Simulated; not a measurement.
# The refractive index n and extinction coefficient k of CuI

Marshite (CuI) in the cubic space group F4̄3m, with a = 6.063 Å. The response was computed with PBEsol and spin–orbit coupling, for independent particles, on a mesh of 10 × 10 × 10 k-points with the bands interpolated in between, with Gaussian lines of 0.17 eV full width. The curves follow from the dielectric function.

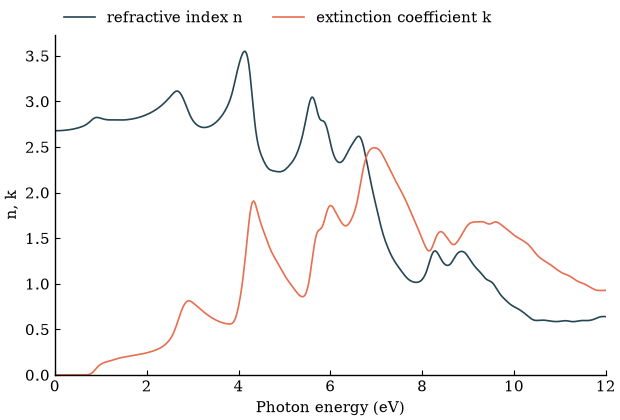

n is largest at 4.1 eV, with 3.55. k, which sets how fast the wave dies away, is largest at 7.0 eV (2.49).

The attraction between electron and hole is left out; it would move strength to lower energies. Local fields are left out too. PBEsol as a rule gives too small a gap, so direct absorption probably starts at a higher energy in the real crystal.

Measured cost: 61 s on 4 threads of Arm Neoverse V2, shared host (SCF, optical response and bands, PBEsol, spin-orbit, CuI, 2 atoms, k-mesh 6×6×6, cutoff 420 eV, dense mesh 10×10×10).
